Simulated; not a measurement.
# Charge state 0 of V_Ca in CaI2 (P-3m1)

Wanted: the geometry of V_Ca at charge 0 in CaI2 (P-3m1), and the states that it brings. We take a cell of 54 host atoms with 1 Ca taken out.

Method: plane-wave PAW DFT, PBEsol and PBEsol with spin-orbit coupling; relaxation and single points of a defect supercell.

**1. The starting structure**

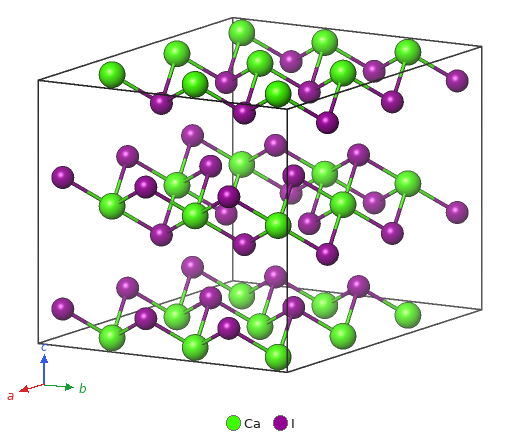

The cell as given, from a free direction (calcium green, iodine purple). Some periodic images of atoms are drawn too.

The cell holds 53 atoms: 17 Ca and 36 I. Cell: a = 13.280 Å, b = 13.280 Å, c = 14.289 Å, α = 90.0°, β = 90.0°, γ = 120.0°. It derives from CaI2 (space group P-3m1). Nearest the centre at fractional (0.667, 0.667, 0.500): I47 at 3.11 Å, I33 at 3.11 Å, I51 at 3.11 Å, I29 at 3.11 Å, I52 at 3.11 Å, I27 at 3.11 Å, Ca16 at 4.43 Å, Ca46 at 4.43 Å.

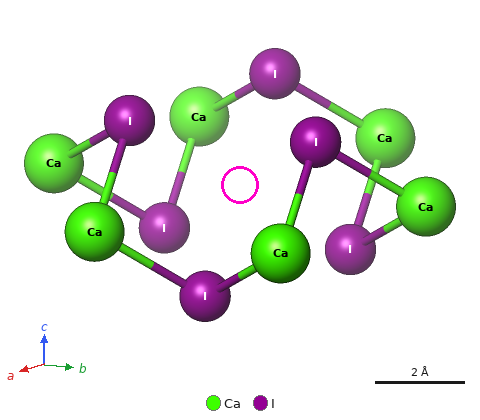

The atoms within 5 Å of the centre. A ring marks the centre wherever it is empty.

Coordinates:

```xyz
53
Lattice="13.2795 0.0000 0.0000 -6.6398 11.5004 0.0000 0.0000 0.0000 14.2886" Properties=species:S:1:pos:R:3 pbc="T T T"
Ca    0.0000    0.0000    0.0000
I     0.0000    2.5556    1.7655
I     2.2133    1.2778    5.3788
Ca    0.0000    0.0000    7.1443
I     0.0000    2.5556    8.9098
I     2.2133    1.2778   12.5231
Ca   -2.2133    3.8335    0.0000
I    -2.2133    6.3891    1.7655
I     0.0000    5.1113    5.3788
Ca   -2.2133    3.8335    7.1443
I    -2.2133    6.3891    8.9098
I     0.0000    5.1113   12.5231
Ca   -4.4265    7.6669    0.0000
I    -4.4265   10.2226    1.7655
I    -2.2133    8.9448    5.3788
Ca   -4.4265    7.6669    7.1443
I    -4.4265   10.2226    8.9098
I    -2.2133    8.9448   12.5231
Ca    4.4265    0.0000    0.0000
I     4.4265    2.5556    1.7655
I     6.6398    1.2778    5.3788
Ca    4.4265    0.0000    7.1443
I     4.4265    2.5556    8.9098
I     6.6398    1.2778   12.5231
Ca    2.2133    3.8335    0.0000
I     2.2133    6.3891    1.7655
I     4.4265    5.1113    5.3788
Ca    2.2133    3.8335    7.1443
I     2.2133    6.3891    8.9098
I     4.4265    5.1113   12.5231
Ca    0.0000    7.6669    0.0000
I     0.0000   10.2226    1.7655
I     2.2133    8.9448    5.3788
Ca    0.0000    7.6669    7.1443
I     0.0000   10.2226    8.9098
I     2.2133    8.9448   12.5231
Ca    8.8530    0.0000    0.0000
I     8.8530    2.5556    1.7655
I    11.0663    1.2778    5.3788
Ca    8.8530    0.0000    7.1443
I     8.8530    2.5556    8.9098
I    11.0663    1.2778   12.5231
Ca    6.6398    3.8335    0.0000
I     6.6398    6.3891    1.7655
I     8.8530    5.1113    5.3788
Ca    6.6398    3.8335    7.1443
I     6.6398    6.3891    8.9098
I     8.8530    5.1113   12.5231
Ca    4.4265    7.6669    0.0000
I     4.4265   10.2226    1.7655
I     6.6398    8.9448    5.3788
I     4.4265   10.2226    8.9098
I     6.6398    8.9448   12.5231
```

The host's dielectric constants go in as inputs: (3.92, 3.92, 3.49) for the electrons alone, (6.75, 6.75, 4.08) with the ions, computed on the host (DFPT, PBEsol).

The cell's shortest repeat is 13.3 Å.

The run is spin-polarised, with the moment locked to 2 μB.

**2. Geometry, PBEsol**

Random displacements of about 0.05 Å break the site symmetry at the start, so that the relaxation can reach a distorted minimum if there is one. Forces are taken at the zone centre alone. The moment is locked at 2 μB to get this spin state; other moments, where tried, are runs of their own.

Contents of q0_M2.relax/input.yaml:

```yaml
crystal:
  lattice:
    - [4.42650972, 3.0e-08, 0.0]
    - [-2.21325488, 3.83346985, 0.0]
    - [0.0, 0.0, 7.14429217]
  atoms:
    - { symbol: Ca, position: [0.0, 0.0, 0.0] }
    - { symbol: I, position: [0.333333, 0.666667, 0.24712] }
    - { symbol: I, position: [0.666667, 0.333333, 0.75288] }
  supercell: [3, 3, 2]
  defects: [{ vacancy: 51 }]
basis:
  ecutwfc: 420
  xc_grid: 2
hamiltonian:
  xc: pbesol
  pseudopotentials: { kind: paw, paw: { folder: soft_1 }, xc_functional: pbe }
kpoints:
  mp_grid: { grid: [1, 1, 1] }
magnetization:
  spin_polarized: true
  initial_magnetization: 2
  spin_locking: { lock_magnetization: hard }
scf:
  occupations: { method: fixed }
  max_iter: 100
output:
  forces: true
  charged_corrections:
    epsilon: [3.92, 3.92, 3.49]
    static_epsilon: [6.75, 6.75, 4.08]
    defect_position: [0.666667, 0.666667, 0.5]
relax:
  f_tol: 0.02
  max_steps: 60
  random_displacement: { amplitude: 0.05, seed: 358 }
checkpoint:
  write: "../q0_M2.relax.run"
  compress: false
  write_wavefunctions: true
  write_every: 100000
```

The run is started by

```console
$ dft run input.yaml --threads 6 --pin off --max-ram 65945MiB --backend cuda --events-out ev --progress --plain --runs-dir out
```

Numbers of over 12 decimals in the logs are rounded to 6 here.

Output:

```text
[... repeated set-up lines and file paths are left out, and long positions are rounded to six places ...]
Engine: dft, x86_64-unknown-linux-gnu
Pseudopotentials: kind: paw
Pseudopotential: Ca, paw, valence charge 10, recommended cutoff 420 eV (normal), soft_1/Ca.paw
Pseudopotential: I, paw, valence charge 17, recommended cutoff 420 eV (normal), soft_1/I.paw
Functional definition: PBEsol
  exchange = pbesol_x
  correlation = pbesol_c
device memory: the entry about to start is reckoned to put 7.9 GiB on a device that reports 78.6 GiB free
GPU FFT provider: cuFFT
GPU libraries: cuBLAS 13.8.2, cuFFT 12.4.0, cuSOLVER 12.3.4
Crystal: 53 atoms, lattice volume = 2182.153 Å³
Basis set: ecut = 420 eV, 42707 PW (Γ), exchange–correlation on 180×180×192 points (8 copies of the dense FFT grid, shifted against one another)
Bands: 471, of which v1, the nominal top of the filled ones, is band 391 counted from 1 (390 counted from 0)
Symmetry: 1 space group operations
k-points: 1
Non-local potential: Ca, projectors of the file, l = 0: 3, l = 1: 2, l = 2: 2
Non-local potential: I, projectors of the file, l = 0: 2, l = 1: 2, l = 2: 2, l = 3: 1
PAW form: soft (Blöchl's): semilocal exchange-correlation on the pseudo side does not see the compensation charge
PAW frozen core: Ca, regenerated for the run's functional, and the local potential with it (the file was generated under x = pbe(κ = 0.804, μ = 0.219515), c = pbe(β = 0.066725))
PAW frozen core: I, regenerated for the run's functional, and the local potential with it (the file was generated under x = pbe(κ = 0.804, μ = 0.219515), c = pbe(β = 0.066725))
PAW one-centre angular grid: Ca, 110 points (default); XC on 64 Gauss nodes
PAW one-centre angular grid: I, 590 points (default); XC on 64 Gauss nodes
Starting moments: Σ|m| = 2 μB on 53 of 53 sites
Initial wavefunctions: pseudopotential atomic-orbital guess
GPU buffer pool allocated for 777600 grid points (all kernels)
GPU transforms: local potential and band sums: pruned to the plane-wave sphere, on 90×90×96
Functional: x = pbesol(κ = 0.804, μ = 0.123457), c = pbesol(β = 0.046)
SCF iter   1: F=—  HF=-298229.555973 eV  |F-HF|=—  |Δ(HF+E_count)|=         —  Δρ=4.67e-2 (↑4.67e-2 ↓4.45e-2)  dr2=7.90e2  dr2_m=1.08e-1  M=2.000 μB ∫|m|=2.049 μB  β_m=0.30  ethr=3.10e-3  ⟨swp⟩=13.0  Hψ=5354  notcnv=0  defer=148
preconditioner: auto → Resta (q_TF=auto, 2.299 Å⁻¹)  ε∞=4.2  [insulator: Δε(μ)=0.003 eV  Ē_g=7.484 eV  n_scr=442 (ndim 8)  ℏωp=13.4 eV  f_vac=0.092  ε∞_Penn≈4.2]
spin=Collinear: Resta preconditioning applied to the charge; magnetization (m = ρ↑ − ρ↓) channel mixes plain (no charge-response kernel on spin).
SCF iter   2: F=—  HF=-298147.511997 eV  |F-HF|=—  |Δ(HF+E_count)|=    8.20e1  Δρ=1.04e-2 (↑9.57e-3 ↓1.04e-2)  dr2=4.40e1  dr2_m=5.16e-2  M=2.000 μB ∫|m|=2.035 μB  β_m=0.32  ethr=3.10e-3  ⟨swp⟩=7.0  Hψ=1959  notcnv=0  defer=154
[...]
SCF iter   8: F=—  HF=-298139.279592 eV  |F-HF|=—  |Δ(HF+E_count)|=   5.58e-2  Δρ=3.63e-3 (↑4.26e-4 ↓3.63e-3)  dr2=9.16e-1  dr2_m=6.54e-2  M=2.000 μB ∫|m|=2.124 μB  β_m=0.50  ethr=1.74e-4  ⟨swp⟩=1.5  Hψ=809  notcnv=0  defer=150
SCF iter   9: F=—  HF=-298139.264044 eV  |F-HF|=—  |Δ(HF+E_count)|=   1.55e-2  Δρ=2.27e-3 (↑3.79e-4 ↓2.27e-3)  dr2=2.57e-1  dr2_m=2.65e-2  M=2.000 μB ∫|m|=2.093 μB  β_m=0.58  ethr=1.17e-4  ⟨swp⟩=1.0  Hψ=798  notcnv=0  defer=149
SCF iter  10: F=—  HF=-298139.289997 eV  |F-HF|=—  |Δ(HF+E_count)|=   2.60e-2  Δρ=3.50e-3 (↑2.54e-4 ↓3.50e-3)  dr2=1.17e0  dr2_m=6.03e-2  M=2.000 μB ∫|m|=2.131 μB  β_m=0.33  ethr=3.29e-5  ⟨swp⟩=3.5  Hψ=1071  notcnv=0  defer=156  recentre
[...]
SCF iter  91: F=-298138.796117 eV  HF=-298139.265415 eV  |F-HF|=4.69e-1  |Δ(HF+E_count)|=   9.08e-4  Δρ=2.58e-3 (↑1.12e-5 ↓2.58e-3)  dr2=5.87e-1  dr2_m=3.32e-2  M=2.000 μB ∫|m|=2.130 μB  β_m=0.01  ethr=4.28e-6  ⟨swp⟩=1.0  Hψ=926  notcnv=0  defer=148
SCF iter  92: F=-298138.804006 eV  HF=-298139.265120 eV  |F-HF|=4.61e-1  |Δ(HF+E_count)|=   2.95e-4  Δρ=2.56e-3 (↑1.07e-5 ↓2.56e-3)  dr2=5.77e-1  dr2_m=3.28e-2  M=2.000 μB ∫|m|=2.130 μB  β_m=0.00  ethr=4.28e-6  ⟨swp⟩=1.0  Hψ=801  notcnv=0  defer=148
SCF iter  93: F=-298138.818302 eV  HF=-298139.264887 eV  |F-HF|=4.47e-1  |Δ(HF+E_count)|=   2.33e-4  Δρ=2.53e-3 (↑1.05e-5 ↓2.53e-3)  dr2=5.60e-1  dr2_m=3.20e-2  M=2.000 μB ∫|m|=2.129 μB  β_m=0.00  ethr=4.28e-6  ⟨swp⟩=1.0  Hψ=926  notcnv=0  defer=149
SCF iter  94: F=-298138.854595 eV  HF=-298139.264763 eV  |F-HF|=4.10e-1  |Δ(HF+E_count)|=   1.24e-4  Δρ=2.44e-3 (↑9.70e-6 ↓2.44e-3)  dr2=5.15e-1  dr2_m=2.97e-2  M=2.000 μB ∫|m|=2.127 μB  β_m=0.00  ethr=4.28e-6  ⟨swp⟩=1.0  Hψ=801  notcnv=0  defer=149
SCF iter  95: F=-298139.034348 eV  HF=-298139.264602 eV  |F-HF|=2.30e-1  |Δ(HF+E_count)|=   1.61e-4  Δρ=1.84e-3 (↑1.02e-5 ↓1.84e-3)  dr2=2.90e-1  dr2_m=1.70e-2  M=2.000 μB ∫|m|=2.121 μB  β_m=0.00  ethr=4.28e-6  ⟨swp⟩=1.5  Hψ=937  notcnv=0  defer=148
SCF iter  96: F=-298138.990764 eV  HF=-298139.264560 eV  |F-HF|=2.74e-1  |Δ(HF+E_count)|=   4.18e-5  Δρ=2.01e-3 (↑1.04e-5 ↓2.01e-3)  dr2=3.45e-1  dr2_m=2.02e-2  M=2.000 μB ∫|m|=2.128 μB  β_m=0.00  ethr=4.28e-6  ⟨swp⟩=1.0  Hψ=801  notcnv=0  defer=148
SCF iter  97: F=-298139.080942 eV  HF=-298139.264538 eV  |F-HF|=1.84e-1  |Δ(HF+E_count)|=   2.16e-5  Δρ=1.67e-3 (↑1.03e-5 ↓1.67e-3)  dr2=2.33e-1  dr2_m=1.39e-2  M=2.000 μB ∫|m|=2.122 μB  β_m=0.00  ethr=4.28e-6  ⟨swp⟩=1.0  Hψ=926  notcnv=0  defer=148
SCF iter  98: F=-298138.854231 eV  HF=-298139.264613 eV  |F-HF|=4.10e-1  |Δ(HF+E_count)|=   7.45e-5  Δρ=2.42e-3 (↑1.05e-5 ↓2.42e-3)  dr2=5.14e-1  dr2_m=2.92e-2  M=2.000 μB ∫|m|=2.127 μB  β_m=0.00  ethr=4.28e-6  ⟨swp⟩=1.0  Hψ=1751  notcnv=0  recentre
SCF iter  99: F=-298138.955868 eV  HF=-298139.264661 eV  |F-HF|=3.09e-1  |Δ(HF+E_count)|=   4.86e-5  Δρ=2.09e-3 (↑1.05e-5 ↓2.09e-3)  dr2=3.87e-1  dr2_m=2.19e-2  M=2.000 μB ∫|m|=2.122 μB  β_m=0.00  ethr=4.28e-6  ⟨swp⟩=1.0  Hψ=1876  notcnv=0
SCF iter 100: F=-298139.085380 eV  HF=-298139.264513 eV  |F-HF|=1.79e-1  |Δ(HF+E_count)|=   1.48e-4  Δρ=1.86e-3 (↑1.02e-5 ↓1.86e-3)  dr2=2.40e-1  dr2_m=1.73e-2  M=2.000 μB ∫|m|=2.134 μB  β_m=0.00  ethr=4.28e-6  ⟨swp⟩=1.0  Hψ=1751  notcnv=0
Error: did not converge after 100 iterations: dr2 = 2.40e-1 (threshold 1.00e-5), under the density mixer `msr1`, which `scf.mixing.algorithm: auto` chose by the deck's other keys (a typed `msr1` with `scf.mixing.negative_modes: turned` turns such directions [...]
```

It took 7 s on 1 × NVIDIA H100 80GB HBM3 with 6 threads of AMD EPYC 7R13 (Zen 3), shared host; peak memory 1.3 GiB.

The column dr2 measures how far the density is from self-consistency, as an energy; F and HF (Harris–Foulkes) agree once it is small.

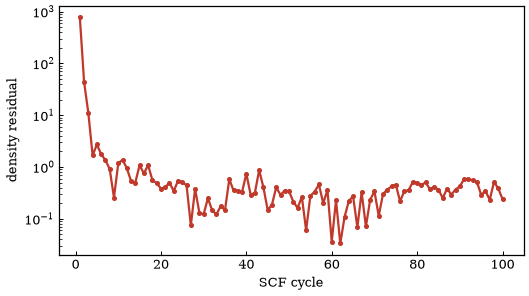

Residual by cycle in this run.

No converged result was reached; the numbers in the log don't describe the system.

After 100 cycles the residual stands at 0.24, against 0.22 at cycle 51 and a least value of 0.033. The cap of 100 cycles in the input ended the loop.

The program's message: “Error: did not converge after 100 iterations: dr2 = 2.40e-1 (threshold 1.00e-5), under the density mixer `msr1`, which `scf.mixing.algorithm: auto` chose by the deck's other keys (a typed `msr1` with …”

[end of part 1 of 3]

[Logs are printed without paths, hosts, clocks, repeated set-up lines and the standing remarks that a program may print on its own settings, such as how far it seeks lower states.]

[Hosts, paths, dates, database ids (printed as entryN), source tags and the programs' standing remarks are cut or masked in the printed files.]

[A defect's name tells the site on which it was built; relaxed atoms can leave that site.]

[For some hosts the program warned that the k-mesh of the response run may be too coarse for force constants and the static dielectric constant; such warnings are not shown here.]
